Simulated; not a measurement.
# Single-point calculation, with input and output: BN

- system: BN (2 atoms in the cell)
- method: DFT r2SCAN, scalar-relativistic, plane waves, PAW, no spin polarisation

The structure derives from an entry of the Crystallography Open Database. Figures and captions count atoms from 1; the log counts them from 0 in places.

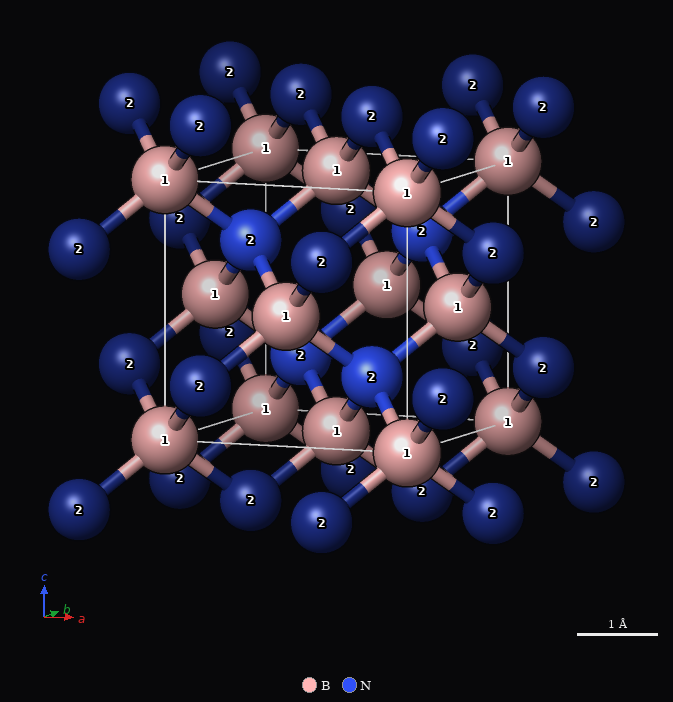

Figure 1. The structure (ball-and-stick view of the cell 4 times as large as that of the calculation, set on its symmetry axes, seen slightly off an axis; neighbours outside the cell are drawn fainter; atoms are numbered from 1 in the order of the input). Near neighbours in the crystal (not all of them lie inside the picture): B has 4 N at 1.43 Å; N has 4 B at 1.43 Å.

Input file
```yaml
crystal:
  lattice:
    - [0.0, 1.6551532084, 1.6551532084]
    - [1.6551532084, 0.0, 1.6551532084]
    - [1.6551532084, 1.6551532084, 0.0]
  atoms:
    - { symbol: B, position: [0.0, 0.0, 0.0] }
    - { symbol: "N", position: [0.25, 0.25, 0.25] }
basis:
  ecutwfc: 500
kpoints:
  mp_grid: { grid: [12, 12, 12] }
  band_path:
    path:
      - [[0.0, 0.0, 0.0], [-0.5, -0.5, 0.0], [-0.375, -0.375, 0.25]]
      - [[-0.375, 0.0, 0.375], [0.0, 0.0, 0.0], [0.0, 0.0, 0.5], [-0.5, -0.25, 0.25], [-0.5, -0.5, 0.0]]
    npoints: 12
hamiltonian:
  xc: r2scan
scf:
  occupations: { method: gaussian, width: 0.02 }
  n_extra_bands: 6
output:
  forces: true
  stress: true
  eigenvalues: true
```

Run on 1 thread of Arm Neoverse V1, 24 GiB of memory available, shared host.

Launch command:
```bash
dft run input.yaml --threads 1 --pin off --max-ram 2560MiB --backend cpu --events-out ev --progress --plain --runs-dir out
```

Log
```
scf.n_extra_bands = 6 over 4 filled bands (N_el = 8.0): the run solves 10 bands
Engine: dft, aarch64-unknown-linux-gnu
Pseudopotentials: kind: paw
Pseudopotential: B, paw, valence charge 3, recommended cutoff 500 eV (meta_gga), B.paw
Pseudopotential: N, paw, valence charge 5, recommended cutoff 500 eV (meta_gga), N.paw
Functional definition: r2SCAN
  parameter k0 = 0.174
  parameter k1 = 0.065
  parameter a1 = 4.9479
  exchange = r2scan_x(k0 = k0, k1 = k1, a1 = a1)
  correlation = r2scan_c
Crystal: 2 atoms, lattice volume = 9.069 Å³
Basis set: ecut = 500 eV, 259 PW (Γ), exchange–correlation on 72×72×72 points (64 copies of the dense FFT grid, shifted against one another)
Bands: 10, of which v1, the nominal top of the filled ones, is band 4 counted from 1 (3 counted from 0)
Symmetry: 24 space group operations
Space group: F-43m (ITA 216), of the structure as read, at distance tolerance 2.1e-5 Å
k-points: 72 of 1728 (time reversal used)
Non-local potential: B, projectors of the file, l = 0: 2, l = 1: 2, l = 2: 1
Non-local potential: N, projectors of the file, l = 0: 2, l = 1: 2, l = 2: 1
PAW form: soft (Blöchl's): semilocal exchange-correlation on the pseudo side does not see the compensation charge
PAW frozen core: B, regenerated for the run's functional (the file was generated under x = pbe(κ = 0.804, μ = 0.2195149727645171), c = pbe(β = 0.06672455060314922))
PAW frozen core: N, regenerated for the run's functional (the file was generated under x = pbe(κ = 0.804, μ = 0.2195149727645171), c = pbe(β = 0.06672455060314922))
PAW one-centre angular grid: B, 302 points (default); XC on 160 Gauss nodes
PAW one-centre angular grid: N, 302 points (default); XC on 160 Gauss nodes
Initial density: superposition of atomic densities (neutral atoms: chi_scale 0, normalization atom), corrected by the library's trained network
Initial wavefunctions: pseudopotential atomic-orbital guess
Functional: x = r2scan, c = r2scan; τ floored in thin density (d = 2e-4 eV/Å³)
SCF iter   1: F=—  HF=-542.755262 eV  |F-HF|=—  |Δ(HF+E_count)|=         —  Δρ=1.27e-2  dr2=5.67e-3  dr2_τ=6.47e-1  ethr=1.77e-3  ⟨swp⟩=5.2  Hψ=4588  notcnv=0  defer=5
preconditioner: auto → none  [insulator: Δε(μ)=5.128 eV  Ē_g=29.744 eV  σ=0.020 eV  W_gap=1.00  n_scr=0 (ndim 8)  ℏωp=34.9 eV  f_vac=0.000  D(μ)=0.00/eV (n_scr^D=0)  ε∞_Penn≈2.4]
SCF iter   2: F=—  HF=-542.890347 eV  |F-HF|=—  |Δ(HF+E_count)|=   1.35e-1  Δρ=9.33e-3  dr2=3.18e-3  dr2_τ=2.25e-4  ethr=7.08e-5  ⟨swp⟩=3.0  Hψ=2177  notcnv=0  defer=103
SCF iter   3: F=—  HF=-542.891537 eV  |F-HF|=—  |Δ(HF+E_count)|=   1.19e-3  Δρ=6.58e-3  dr2=2.79e-3  dr2_τ=2.70e-4  ethr=3.97e-5  ⟨swp⟩=3.0  Hψ=1493  notcnv=0  defer=103
SCF iter   4: F=—  HF=-542.891129 eV  |F-HF|=—  |Δ(HF+E_count)|=   4.08e-4  Δρ=2.36e-3  dr2=3.35e-4  dr2_τ=9.13e-6  ethr=3.48e-5  ⟨swp⟩=2.7  Hψ=1083  notcnv=0  defer=103
SCF iter   5: F=—  HF=-542.891100 eV  |F-HF|=—  |Δ(HF+E_count)|=   2.92e-5  Δρ=5.85e-4  dr2=1.95e-5  dr2_τ=7.97e-7  ethr=4.18e-6  ⟨swp⟩=2.1  Hψ=891  notcnv=0  defer=103
SCF iter   6: F=—  HF=-542.891099 eV  |F-HF|=—  |Δ(HF+E_count)|=   7.06e-7  Δρ=1.24e-4  dr2=8.33e-7  dr2_τ=4.45e-8  ethr=2.44e-7  ⟨swp⟩=2.0  Hψ=901  notcnv=0  defer=103
SCF iter   7: F=-542.891099 eV  HF=-542.891099 eV  |F-HF|=3.30e-9  |Δ(HF+E_count)|=   6.40e-8  Δρ=2.56e-5  dr2=3.52e-8  dr2_τ=2.19e-9  ethr=1.25e-9  ⟨swp⟩=7.3  Hψ=4066  notcnv=0
SCF 1 converged in 7 iterations: F = -542.891099 eV  dr2 = 3.52e-8
  greatest PAW one-centre occupation: 0.829 electrons in one spin orbital (limit 2), on the N atom at site 1 (counted from 0), in its partial waves of l = 0
NSCF: frozen V_eff on 74 k-points
SCF converged after 7 iterations
Free energy (F): -542.891099 eV
Harris-Foulkes:  -542.891099 eV  (|F-HF|=3.30e-9)
Internal energy: -542.891099 eV  (E = F + TS)
E sigma→0 (E₀):  -542.891099 eV
Fermi energy:    18.415955 eV
--- Per-component energies (eV) ---
  E_band       = 47.806172
  E_kinetic    = 203.680089
  E_local      = -149.621956  (includes V_loc(G=0)·N_el)
  E_nonlocal   = 59.129787
  E_hartree    = 43.175691
  E_xc         = -96.410275
  E_vxc        = -133.647130  (∫ρ·V_xc dr)
  E_paw        = -211.424670  (= ΣΔE_a)
  E_vpaw       = -25.336302  (= ΣTr[D̂ρ^β])
  E_aug_tail   = 0.000020  (compensation charges beyond the density's cutoff)
  E_vtau       = 7.248521  (kinetic-family band-sum trace: ∫τ·v_τ [+ j·A + Jᵃ·Aᵃ] dr)
  E_ewald      = -391.371778
  E_core_change = -0.048007  (= ΣΔE_core)
  E_smearing   = -0.000000  (= −TS)
  E_closure    = -0.000000  (closes the sum)
  Σ components = -542.891099   (vs F -542.891099, Δ=0.00e0)
--- Forces (eV/Å), atoms counted from 1 ---
  atom   1  B      0.00000000     0.00000000    -0.00000000
  atom   2  N     -0.00000000    -0.00000000     0.00000000
  max |Σ_I F_I| component: 6.38e-16 eV/Å
--- Stress (GPa, compression-positive) ---
      162.043808       0.000000      -0.000000
       -0.000000     162.043808       0.000000
       -0.000000       0.000000     162.043808
  P = ⅓ Tr σ = 162.0438 GPa (1620.438 kbar)
--- Band table (eV; the first three rows and the last of 72) ---
  k-point 0: bands = ["-8.9063", "15.7682", "15.7682", "15.7682", "26.6547", "26.6547", "26.6547", "31.6852", "47.3697", "47.9447"]
  k-point 1: bands = ["-8.6928", "14.6193", "15.5201", "15.5201", "27.0366", "27.0366", "27.1966", "32.1545", "45.3659", "45.3659"]
  k-point 2: bands = ["-8.0580", "11.9723", "14.9242", "14.9242", "27.8990", "27.8990", "28.1835", "33.2682", "43.4454", "43.4454"]
  k-point 71: bands = ["-0.8727", "6.2706", "6.5192", "6.9654", "27.3622", "32.9289", "33.5595", "35.9728", "41.1577", "48.2809"]
```

Summary

| quantity | value |
| --- | --- |
| outcome | converged |
| space group (tolerance 0.01 Å) | F-43m (216) |
| electrons treated | 8 |
| free energy | −542.8911 eV |
| Fermi energy | 18.416 eV |
| gap on the k-point mesh | 5.30 eV |
| gap on the band path | 5.30 eV |
| pressure | 162.04 GPa |
| largest force (length of the vector) | under 0.001 eV/Å |
| wall time | 3.5 s |
| peak memory | 0.27 GiB |

Notes

The cell is under a pressure of 162 GPa at this level, so it is not at its equilibrium volume.
